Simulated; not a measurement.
# HfS2 (P-3m1): from the cell to its phonons

Aim: the vibrations of HfS2 (P-3m1), their spectra, and whether the structure is stable.

Program: an electronic-structure code. Level of theory: DFT PBEsol, scalar-relativistic, plane waves, PAW; PAW set soft_1. Results are calculated unless marked as measured.

## Step 1: Set-up

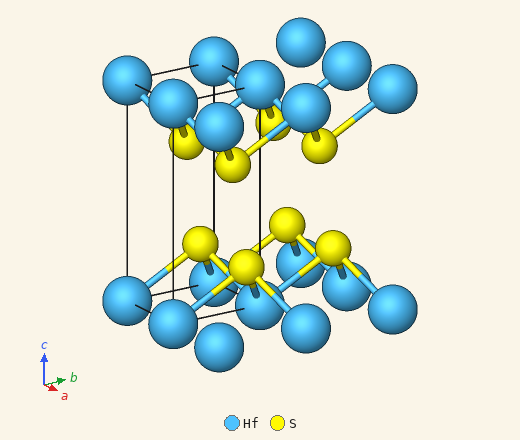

Start, viewed slightly off an axis; hafnium blue, sulfur yellow. 2×2×1 cells are drawn. Bonds to atoms that aren't drawn are left out. Some periodic images of atoms are drawn too.

## Step 2: Relaxation

The cell and atoms are relaxed, since residual forces and stress would shift the frequencies.

Contents of input.yaml:

```yaml
crystal:
  lattice:
    - [3.63966418, 0.0, 0.0]
    - [-1.81983209, 3.1520416411, 0.0]
    - [0.0, 0.0, 6.05556247]
  atoms:
    - { symbol: Hf, position: [0.0, 0.0, 0.0] }
    - { symbol: S, position: [0.66666667, 0.33333333, 0.76395205] }
    - { symbol: S, position: [0.33333333, 0.66666667, 0.23604795] }
kpoints:
  mp_grid: { grid: [9, 9, 4] }
hamiltonian:
  xc: pbesol
  pseudopotentials: { kind: paw, paw: { folder: soft_1 }, xc_functional: pbe }
scf:
  occupations: { method: gaussian, width: 0.02 }
output:
  forces: true
  stress: true
  eigenvalues: true
  write_density: true
  write_potential: true
  elf: true
  volumetric_format: npy
relax:
  adjacent_minimum: "off"
  f_tol: 0.005
  max_steps: 80
  cell: { stress_tol: 0.05 }
```

On the command line:

```sh
$ dft run input.yaml --threads 4 --pin off --max-ram 15360MiB --backend cpu --events-out ev --progress --plain --runs-dir out
```

Numbers of over 12 decimals in the logs are rounded to 6 here.

The program printed:

```text
Engine: dft, aarch64-unknown-linux-gnu
Pseudopotentials: kind: paw
Pseudopotential: Hf, paw, valence charge 26, recommended cutoff 420 eV (normal), soft_1/Hf.paw
Pseudopotential: S, paw, valence charge 6, recommended cutoff 420 eV (normal), soft_1/S.paw
Functional definition: PBEsol
  exchange = pbesol_x
  correlation = pbesol_c
Crystal: 3 atoms, lattice volume = 69.472 Å³
Basis set: ecut = 420 eV, 1317 PW (Γ), exchange–correlation on 50×50×90 points (8 copies of the dense FFT grid, shifted against one another)
Bands: 23, of which v1, the nominal top of the filled ones, is band 19 counted from 1 (18 counted from 0)
Symmetry: 12 space group operations
Space group: P-3m1 (ITA 164), of the structure as read, at distance tolerance 4.1e-5 Å
k-points: 43 of 324
Non-local potential: Hf, projectors of the file, l = 0: 3, l = 1: 2, l = 2: 2, l = 3: 3
Non-local potential: S, projectors of the file, l = 0: 2, l = 1: 2, l = 2: 1
PAW form: soft (Blöchl's): semilocal exchange-correlation on the pseudo side does not see the compensation charge
PAW frozen core: Hf, regenerated for the run's functional, and the local potential with it (the file was generated under x = pbe(κ = 0.804, μ = 0.219515), c = pbe(β = 0.066725))
PAW frozen core: S, regenerated for the run's functional, and the local potential with it (the file was generated under x = pbe(κ = 0.804, μ = 0.219515), c = pbe(β = 0.066725))
PAW one-centre angular grid: Hf, 590 points (default); XC on 64 Gauss nodes
PAW one-centre angular grid: S, 110 points (default); XC on 64 Gauss nodes
Initial density: superposition of atomic densities (chi_scale 0.1, normalization cell, long waves kept (reshape's long-wave potential 0.09 eV rms))
Initial wavefunctions: pseudopotential atomic-orbital guess
Functional: x = pbesol(κ = 0.804, μ = 0.123457), c = pbesol(β = 0.046)
SCF iter   1: F=—  HF=-17374.970170 eV  |F-HF|=—  |Δ(HF+E_count)|=         —  Δρ=6.00e-2  dr2=7.44e0  ethr=3.10e-3  ⟨swp⟩=6.2  Hψ=4674  notcnv=0
preconditioner: auto → Resta (q_TF=auto, 2.467 Å⁻¹)  ε∞=4.9  [insulator: Δε(μ)=0.547 eV  Ē_g=12.306 eV  σ=0.020 eV  W_gap=1.00  n_scr=22 (ndim 8)  ℏωp=24.4 eV  f_vac=0.057  D(μ)=0.00/eV (n_scr^D=0)  ε∞_Penn≈4.9]
SCF iter   2: F=—  HF=-17373.534391 eV  |F-HF|=—  |Δ(HF+E_count)|=    1.44e0  Δρ=2.25e-2  dr2=5.84e-1  ethr=3.10e-3  ⟨swp⟩=3.3  Hψ=2475  notcnv=0
SCF iter   3: F=—  HF=-17373.363125 eV  |F-HF|=—  |Δ(HF+E_count)|=   1.71e-1  Δρ=1.13e-2  dr2=1.30e-1  ethr=1.54e-3  ⟨swp⟩=2.0  Hψ=1804  notcnv=0
SCF iter   4: F=—  HF=-17373.334448 eV  |F-HF|=—  |Δ(HF+E_count)|=   2.87e-2  Δρ=5.25e-3  dr2=2.11e-2  ethr=3.43e-4  ⟨swp⟩=2.6  Hψ=2014  notcnv=0
SCF iter   5: F=—  HF=-17373.334055 eV  |F-HF|=—  |Δ(HF+E_count)|=   3.92e-4  Δρ=1.77e-3  dr2=2.62e-3  ethr=5.55e-5  ⟨swp⟩=2.0  Hψ=1790  notcnv=0
SCF iter   6: F=—  HF=-17373.335191 eV  |F-HF|=—  |Δ(HF+E_count)|=   1.14e-3  Δρ=4.38e-4  dr2=1.97e-4  ethr=6.89e-6  ⟨swp⟩=2.0  Hψ=1805  notcnv=0
SCF iter   7: F=—  HF=-17373.335474 eV  |F-HF|=—  |Δ(HF+E_count)|=   2.83e-4  Δρ=1.12e-4  dr2=1.89e-5  ethr=5.19e-7  ⟨swp⟩=2.0  Hψ=1830  notcnv=0
SCF iter   8: F=—  HF=-17373.335508 eV  |F-HF|=—  |Δ(HF+E_count)|=   3.46e-5  Δρ=2.81e-5  dr2=6.24e-7  ethr=4.98e-8  ⟨swp⟩=2.0  Hψ=1633  notcnv=0
SCF iter   9: F=-17373.335510 eV  HF=-17373.335510 eV  |F-HF|=1.10e-7  |Δ(HF+E_count)|=   1.24e-6  Δρ=8.29e-6  dr2=6.49e-8  ethr=2.63e-10  ⟨swp⟩=13.2  Hψ=8835  notcnv=0
SCF 1 converged in 9 iterations: F = -17373.335510 eV  dr2 = 6.49e-8
  Residual-converged pass: ⟨swp⟩=1.0  Hψ=1161  notcnv=0  max |occ|·‖R‖ = 7.0e-9 eV (tolerance 1.0e-8 eV)  dr2=6.49e-8  dr2_onsite=1.20e-8  max |Δocc| = 0.0e0
  greatest PAW one-centre occupation: 0.998 electrons in one spin orbital (limit 2), on the Hf atom at site 0 (counted from 0), in its partial waves of l = 0
relax step   1: F+E_penalty+E_count = -17373.33550972 eV  Δ(F+E_penalty+E_count) = +0.000e0 eV  max|allowed force component| = 1.127e-2 eV/Å  Δτ_max = 0.0000 Å  P = -1.472 GPa  Ω = 69.472 Å³  (9 SCF iters, dr2 threshold 1.00e-7 eV, accepted)
Crystal: 3 atoms, lattice volume = 65.615 Å³
Basis set: ecut = 420 eV, 1287 PW (Γ), exchange–correlation on 50×50×90 points (8 copies of the dense FFT grid, shifted against one another)
Initial density: handed on by an earlier stage of this run
Initial wavefunctions: those handed on with the density
iter 1 solved again at ethr=3.16e-4 eV; its pass at ethr=3.10e-3 eV (dr2=1.20e-1 eV) is discarded
SCF iter   1: F=—  HF=-17373.362090 eV  |F-HF|=—  |Δ(HF+E_count)|=         —  Δρ=6.76e-3  dr2=1.26e-1  ethr=3.16e-4  ⟨swp⟩=1.4  Hψ=6041  notcnv=0
preconditioner: auto → Resta (q_TF=auto, 2.491 Å⁻¹)  ε∞=5.6  [insulator: Δε(μ)=0.666 eV  Ē_g=11.730 eV  σ=0.020 eV  W_gap=1.00  n_scr=22 (ndim 8)  ℏωp=25.1 eV  f_vac=0.058  D(μ)=0.00/eV (n_scr^D=0)  ε∞_Penn≈5.6]
SCF iter   2: F=—  HF=-17373.337840 eV  |F-HF|=—  |Δ(HF+E_count)|=   2.42e-2  Δρ=2.64e-3  dr2=1.20e-2  ethr=3.16e-4  ⟨swp⟩=2.6  Hψ=1450  notcnv=0
SCF iter   3: F=—  HF=-17373.334912 eV  |F-HF|=—  |Δ(HF+E_count)|=   2.93e-3  Δρ=1.10e-3  dr2=2.06e-3  ethr=3.16e-5  ⟨swp⟩=2.0  Hψ=1776  notcnv=0
SCF iter   4: F=—  HF=-17373.334431 eV  |F-HF|=—  |Δ(HF+E_count)|=   4.80e-4  Δρ=6.91e-4  dr2=4.87e-4  ethr=5.43e-6  ⟨swp⟩=2.0  Hψ=1777  notcnv=0
SCF iter   5: F=—  HF=-17373.334364 eV  |F-HF|=—  |Δ(HF+E_count)|=   6.75e-5  Δρ=2.64e-4  dr2=6.15e-5  ethr=1.28e-6  ⟨swp⟩=2.0  Hψ=1630  notcnv=0
SCF iter   6: F=—  HF=-17373.334397 eV  |F-HF|=—  |Δ(HF+E_count)|=   3.38e-5  Δρ=6.81e-5  dr2=2.87e-6  ethr=1.62e-7  ⟨swp⟩=2.0  Hψ=1395  notcnv=0
SCF iter   7: F=—  HF=-17373.334402 eV  |F-HF|=—  |Δ(HF+E_count)|=   4.74e-6  Δρ=1.28e-5  dr2=1.78e-7  ethr=7.89e-10  ⟨swp⟩=9.9  Hψ=8831  notcnv=0
SCF iter   8: F=-17373.334402 eV  HF=-17373.334402 eV  |F-HF|=1.09e-8  |Δ(HF+E_count)|=   2.60e-7  Δρ=3.35e-6  dr2=1.12e-8  ethr=4.68e-10  ⟨swp⟩=11.2  Hψ=8372  notcnv=0
SCF 2 converged in 8 iterations: F = -17373.334402 eV  dr2 = 1.12e-8
  Residual-converged pass: ⟨swp⟩=1.0  Hψ=1162  notcnv=0  max |occ|·‖R‖ = 7.0e-9 eV (tolerance 1.0e-8 eV)  dr2=1.12e-8  dr2_onsite=2.71e-8  max |Δocc| = 2.9e-157
relax step   2: F+E_penalty+E_count = -17373.33440232 eV  Δ(F+E_penalty+E_count) = +1.107e-3 eV  max|allowed force component| = 1.771e-1 eV/Å  Δτ_max = 0.0635 Å  P = +0.532 GPa  Ω = 65.615 Å³  energy of the carried Pulay correction = +8.914e-4 eV  (8 SCF iters, dr2 threshold 3.00e-7 eV, rejected (line search))
Crystal: 3 atoms, lattice volume = 67.233 Å³
Basis set: ecut = 420 eV, 1293 PW (Γ), exchange–correlation on 50×50×90 points (8 copies of the dense FFT grid, shifted against one another)
[...]
SCF iter   3: F=—  HF=-17373.348099 eV  |F-HF|=—  |Δ(HF+E_count)|=   6.53e-4  Δρ=5.53e-4  dr2=4.86e-4  ethr=7.49e-6  ⟨swp⟩=2.0  Hψ=1595  notcnv=0
SCF iter   4: F=—  HF=-17373.347990 eV  |F-HF|=—  |Δ(HF+E_count)|=   1.09e-4  Δρ=3.40e-4  dr2=1.22e-4  ethr=1.28e-6  ⟨swp⟩=2.0  Hψ=1668  notcnv=0
SCF iter   5: F=—  HF=-17373.347975 eV  |F-HF|=—  |Δ(HF+E_count)|=   1.46e-5  Δρ=1.22e-4  dr2=1.32e-5  ethr=3.22e-7  ⟨swp⟩=2.0  Hψ=1625  notcnv=0
SCF iter   6: F=—  HF=-17373.347983 eV  |F-HF|=—  |Δ(HF+E_count)|=   8.13e-6  Δρ=3.37e-5  dr2=7.40e-7  ethr=3.48e-8  ⟨swp⟩=2.0  Hψ=1414  notcnv=0
SCF iter   7: F=—  HF=-17373.347986 eV  |F-HF|=—  |Δ(HF+E_count)|=   2.13e-6  Δρ=5.55e-6  dr2=3.91e-8  ethr=1.95e-9  ⟨swp⟩=2.0  Hψ=1634  notcnv=0
SCF iter   8: F=—  HF=-17373.347986 eV  |F-HF|=—  |Δ(HF+E_count)|=   6.37e-8  Δρ=1.72e-6  dr2=3.04e-9  ethr=1.03e-10  ⟨swp⟩=2.3  Hψ=1935  notcnv=0
SCF iter   9: F=—  HF=-17373.347986 eV  |F-HF|=—  |Δ(HF+E_count)|=   4.78e-9  Δρ=5.85e-7  dr2=3.24e-10  ethr=8.01e-12  ⟨swp⟩=2.0  Hψ=1799  notcnv=0
SCF iter  10: F=-17373.347986 eV  HF=-17373.347986 eV  |F-HF|=2.55e-11  |Δ(HF+E_count)|=  6.91e-10  Δρ=1.51e-7  dr2=2.13e-11  ethr=1.00e-12  ⟨swp⟩=5.9  Hψ=5667  notcnv=0
SCF 3 converged in 10 iterations: F = -17373.347986 eV  dr2 = 2.13e-11
relax step   3: F+E_penalty+E_count = -17373.34798557 eV  Δ(F+E_penalty+E_count) = -1.248e-2 eV  max|allowed force component| = 1.438e-2 eV/Å  Δτ_max = 0.0297 Å  P = -0.022 GPa  Ω = 67.233 Å³  energy of the carried Pulay correction = +5.111e-4 eV  (10 SCF iters, accepted)
[...]
relax step   4: F+E_penalty+E_count = -17373.34831380 eV  Δ(F+E_penalty+E_count) = -3.282e-4 eV  max|allowed force component| = 1.874e-3 eV/Å  Δτ_max = 0.0081 Å  P = -0.015 GPa  Ω = 66.881 Å³  energy of the carried Pulay correction = +5.931e-4 eV  (7 SCF iters, dr2 threshold 1.29e-8 eV, accepted)
[...]
relax step   5: F+E_penalty+E_count = -17373.34852553 eV  Δ(F+E_penalty+E_count) = -2.117e-4 eV  max|allowed force component| = 5.496e-3 eV/Å  Δτ_max = 0.0080 Å  P = +0.001 GPa  Ω = 66.519 Å³  energy of the carried Pulay correction = +6.778e-4 eV  (6 SCF iters, dr2 threshold 3.18e-8 eV, accepted)
[...]
relax step   6: F+E_penalty+E_count = -17373.34853710 eV  Δ(F+E_penalty+E_count) = -1.156e-5 eV  max|allowed force component| = 1.629e-3 eV/Å  Δτ_max = 0.0002 Å  P = -0.001 GPa  Ω = 66.507 Å³  energy of the carried Pulay correction = +6.807e-4 eV  (5 SCF iters, dr2 threshold 1.89e-9 eV, accepted)
Basis set: ecut = 420 eV, 1291 PW (Γ), exchange–correlation on 50×50×80 points (8 copies of the dense FFT grid, shifted against one another)
Initial wavefunctions: pseudopotential atomic-orbital guess (no wavefunctions were taken with the density)
iter 1 solved again at ethr=1.01e-6 eV; its pass at ethr=3.10e-3 eV (dr2=3.83e-4 eV) is discarded
SCF iter   1: F=—  HF=-17373.347924 eV  |F-HF|=—  |Δ(HF+E_count)|=         —  Δρ=4.13e-5  dr2=1.87e-7  ethr=1.01e-6  ⟨swp⟩=3.4  Hψ=7619  notcnv=0
eigensolver tolerance schedule: the retry pair's looser diagonalisation over-reported the residual by 2044.84 of it (diagonalisation noise at 1.99 of the residual, at the tolerance the schedule requests for it); recorded, not acted on — ethr = c·dr2/N_el stays at c = 1.0e-1
preconditioner: auto → Resta (q_TF=auto, 2.485 Å⁻¹)  ε∞=5.5  [insulator: Δε(μ)=0.962 eV  Ē_g=11.696 eV  σ=0.020 eV  W_gap=1.00  n_scr=22 (ndim 8)  ℏωp=24.9 eV  f_vac=0.070  D(μ)=0.00/eV (n_scr^D=0)  ε∞_Penn≈5.5]
SCF iter   2: F=—  HF=-17373.347930 eV  |F-HF|=—  |Δ(HF+E_count)|=   5.92e-6  Δρ=3.26e-5  dr2=3.48e-7  ethr=4.93e-10  ⟨swp⟩=3.5  Hψ=2613  notcnv=0
SCF iter   3: F=—  HF=-17373.347930 eV  |F-HF|=—  |Δ(HF+E_count)|=   2.52e-8  Δρ=1.59e-5  dr2=5.05e-8  ethr=4.93e-10  ⟨swp⟩=2.0  Hψ=1749  notcnv=0
SCF iter   4: F=—  HF=-17373.347930 eV  |F-HF|=—  |Δ(HF+E_count)|=   2.59e-8  Δρ=4.77e-6  dr2=7.71e-9  ethr=1.33e-10  ⟨swp⟩=2.2  Hψ=1566  notcnv=0
SCF iter   5: F=—  HF=-17373.347930 eV  |F-HF|=—  |Δ(HF+E_count)|=   2.28e-9  Δρ=9.57e-7  dr2=3.07e-10  ethr=2.03e-11  ⟨swp⟩=2.1  Hψ=1722  notcnv=0
SCF iter   6: F=—  HF=-17373.347930 eV  |F-HF|=—  |Δ(HF+E_count)|=  3.09e-10  Δρ=3.64e-7  dr2=8.97e-11  ethr=1.00e-12  ⟨swp⟩=2.4  Hψ=1843  notcnv=0
SCF iter   7: F=-17373.347930 eV  HF=-17373.347930 eV  |F-HF|=7.28e-12  |Δ(HF+E_count)|=  7.28e-12  Δρ=1.34e-7  dr2=1.78e-11  ethr=1.00e-12  ⟨swp⟩=7.0  Hψ=5116  notcnv=0
SCF 7 converged in 7 iterations: F = -17373.347930 eV  dr2 = 1.78e-11
relax step   7: F+E_penalty+E_count = -17373.34793034 eV  Δ(F+E_penalty+E_count) = +6.068e-4 eV  max|allowed force component| = 1.154e-3 eV/Å  Δτ_max = 0.0000 Å  P = -0.006 GPa  Ω = 66.507 Å³  stress off target by 1.63e-2 GPa  SCF on the basis re-selected at this cell (its energy is not comparable with the rows above)  (7 SCF iters)
basis re-selected at this cell: Δ(F+E_penalty+E_count) = +6.068e-4 eV, ΔP = -0.005 GPa vs the last step (what re-selecting the basis moved, of the pressure what is left beyond the Pulay correction that the steps carried, after the strain that the cell walked since its last selection, with what the two solves' SCF thresholds leave and, on support functions, any second-order correction that the steps lacked; it is no measure of the basis error at this ecutwfc). The dense FFT grid was sized anew with the basis: this SCF ran on 25×25×40 points, the steps before it on 25×25×45, so part of this shift can come from that change (see relax.cell in the input reference). [rest of the remark cut]
SCF converged after 7 iterations
Free energy (F): -17373.347930 eV
Harris-Foulkes:  -17373.347930 eV  (|F-HF|=7.28e-12)
Internal energy: -17373.347930 eV  (E = F + TS)
E sigma→0 (E₀):  -17373.347930 eV
Fermi energy:    8.916514 eV
--- Per-component energies (eV) ---
  E_band       = -229.923053
  E_kinetic    = 616.975242
  E_local      = -9560.248566  (includes V_loc(G=0)·N_el)
  E_nonlocal   = 137.265427
  E_hartree    = 4538.711616
  E_xc         = -440.155765
  E_vxc        = -419.156314  (∫ρ·V_xc dr)
  E_paw        = -8761.493241  (= ΣΔE_a)
  E_vpaw       = -82.182085  (= ΣTr[D̂ρ^β])
  E_aug_tail   = 0.000090  (compensation charges beyond the density's cutoff)
  E_ewald      = -3905.777689
  E_core_change = 1.374955  (= ΣΔE_core)
  E_smearing   = -0.000000  (= −TS)
  E_closure    = -0.000000  (closes the sum)
  Σ components = -17373.347930   (vs F -17373.347930, Δ=0.00e0)
--- Forces (eV/Å), atoms counted from 1 ---
  atom   1  Hf     0.00000000     0.00000000     0.00000000
  atom   2  S     -0.00000000    -0.00000000     0.00115351
  atom   3  S      0.00000000     0.00000000    -0.00115351
  max |Σ_I F_I| component: 1.05e-30 eV/Å
--- Stress (GPa, compression-positive) ---
       -0.000394       0.000000      -0.000000
        0.000000      -0.000394      -0.000000
       -0.000000      -0.000000      -0.016325
  P = ⅓ Tr σ = -0.0057 GPa (-0.057 kbar)
--- Band table (eV; the first three rows and the last of 43) ---
  k-point 0: bands = [... 15 lower, 5.6612, 8.3993, 8.4360, 8.4360, 10.3765, 10.3765, 10.9325, 13.8795]
  k-point 1: bands = [... 15 lower, 5.6785, 7.5171, 8.3748, 8.3748, 10.3570, 10.3570, 11.1732, 14.0788]
  k-point 2: bands = [... 15 lower, 5.6963, 6.5658, 8.3147, 8.3147, 10.3373, 10.3373, 11.2807, 14.2905]
  k-point 42: bands = [... 15 lower, 4.6458, 6.2053, 6.5637, 6.5637, 11.2232, 11.7415, 11.7415, 14.7380]
--- Relaxed structure (6 steps of the walk, 5 accepted, 1 SCFs on fresh bases) ---
  F+E_penalty+E_count = -17373.34793034 eV   max|allowed force component| = 1.154e-3 eV/Å   (the final SCF, on the basis selected at the relaxed cell)
  cell:  # Å, volume = 66.5068 Å³
    - [3.593012, 0, -8.209274953067377e-18]
    - [-1.796506, 3.111639, 4.104637476533684e-18]
    - [-1.365834177368998e-17, 0, 5.948647]
  atoms:
    - { symbol: Hf, position: [0, 0, 0] }
    - { symbol: S, position: [0.666667, 0.333333, 0.756358] }
    - { symbol: S, position: [0.333333, 0.666667, 0.243642] }
```

Elapsed: 11 s, on 4 threads of Arm Neoverse V1, shared host; peak memory 0.41 GiB.

The steps of the relaxation:

```tsv
step	energy less that of the first step (eV)	largest force component (eV/Å)	pressure (GPa)	volume (Å³)
1	0.0000	0.0113	-1.47	69.47
2	0.0011	0.1771	0.53	65.61
3	-0.0125	0.0144	-0.02	67.23
4	-0.0128	0.0019	-0.02	66.88
5	-0.0130	0.0055	0.00	66.52
6	-0.0130	0.0016	0.00	66.51
7*	-0.0124	0.0012	-0.01	66.51
```

Relaxation steps marked * repeat the geometry before them on a plane-wave basis chosen anew for their cell, so energy and pressure can jump there. Relaxation step 2 was tried and not accepted.

Forces are held to the 12 operations that the run works with; a distortion that breaks them can't arise in this run.

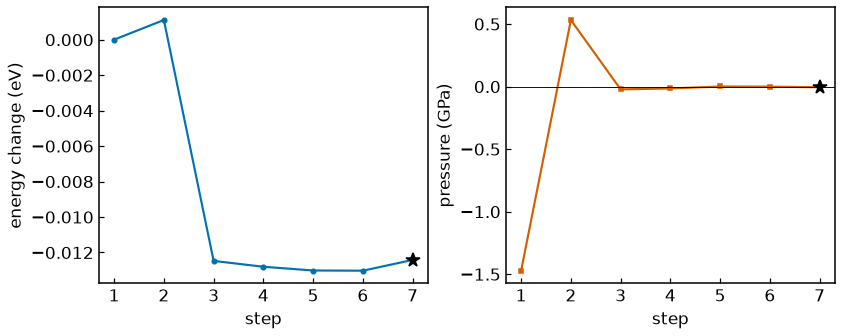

Energy and pressure along the relaxation. Stars mark steps on a basis chosen anew.

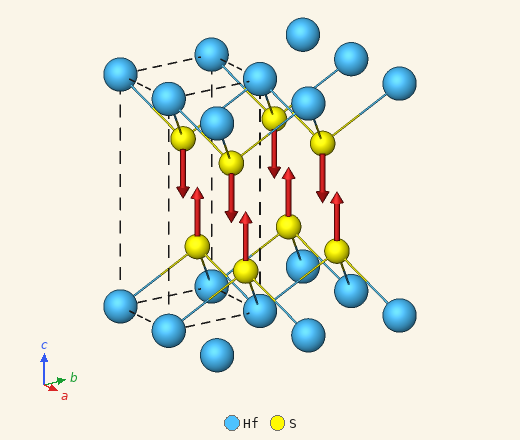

Displacements in the relaxation, exaggerated, measured against the changing cell; the longest in the cell stands for 0.05 Å. Bonds to atoms that aren't drawn are left out. 2×2×1 cells are drawn. Some periodic images of atoms are drawn too.

```tsv
conventional cell, symmetrised	before	after	change
a (Å)	3.640	3.593	-1.3 %
b (Å)	3.640	3.593	-1.3 %
c (Å)	6.056	5.949	-1.8 %
volume (Å³/atom)	23.16	22.17	-4.3 %
```

The atoms that moved most (Å, as changes of fractional coordinates times the final cell):

```tsv
atom	dx	dy	dz	length
S2	0.000	0.000	-0.045	0.045
S3	0.000	0.000	0.045	0.045
```

Final coordinates:

```xyz
3
Lattice="3.5930 0.0000 0.0000 -1.7965 3.1116 0.0000 0.0000 0.0000 5.9486" Properties=species:S:1:pos:R:3 pbc="T T T"
Hf    0.0000    0.0000    0.0000
S     1.7965    1.0372    4.4993
S     0.0000    2.0744    1.4493
```

Numbers from this step:

| Quantity | Value |
| --- | --- |
| pressure | -0.005704 GPa |
| gap on the k-mesh | 0.9615 eV |
| volume per atom | 22.17 Å³ |
| direct gap on mesh | 1.822 eV |

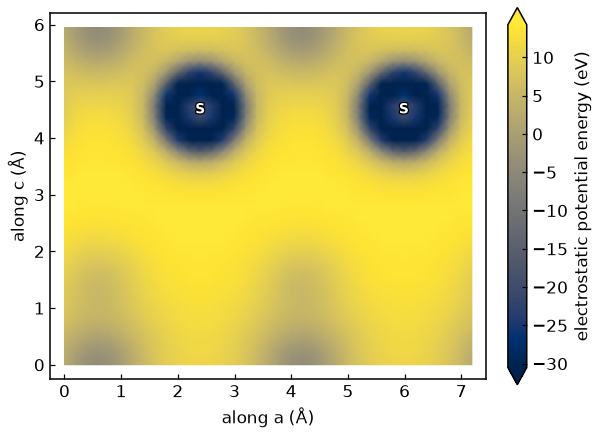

Electrostatic potential energy in the ac plane at fractional y = 0.333, with atoms of S within 0.2 Å of it. With pseudopotentials it is smooth inside the atoms' cores, unlike the true potential.

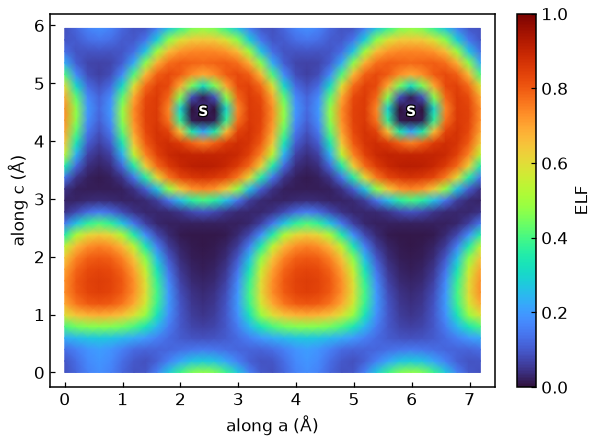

ELF in the ac plane at fractional y = 0.333, with atoms of S within 0.2 Å of it. It is the smooth field of the valence electrons, not physical close to the nuclei.

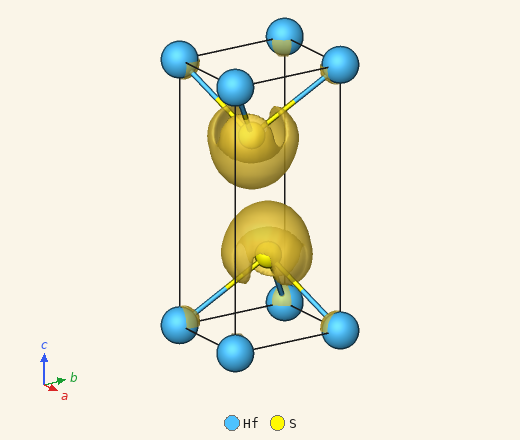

Surface of ELF = 0.84. Bonds to atoms that aren't drawn are left out.

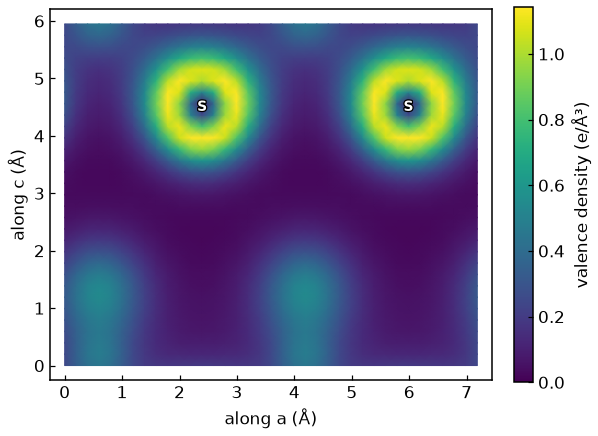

Valence density in the ac plane at fractional y = 0.333, with atoms of S within 0.2 Å of it. It is the smooth field of the valence electrons, not physical close to the nuclei.

In this step the volume went from 23.16 to 22.17 Å³/atom.

[end of part 1 of 2]

[Logs are printed without paths, hosts, clocks, repeated set-up lines and the standing remarks that a program may print on its own settings, such as how far it seeks lower states.]

[Hosts, paths, dates, database ids (printed as entryN), source tags and the programs' standing remarks are cut or masked in the printed files.]
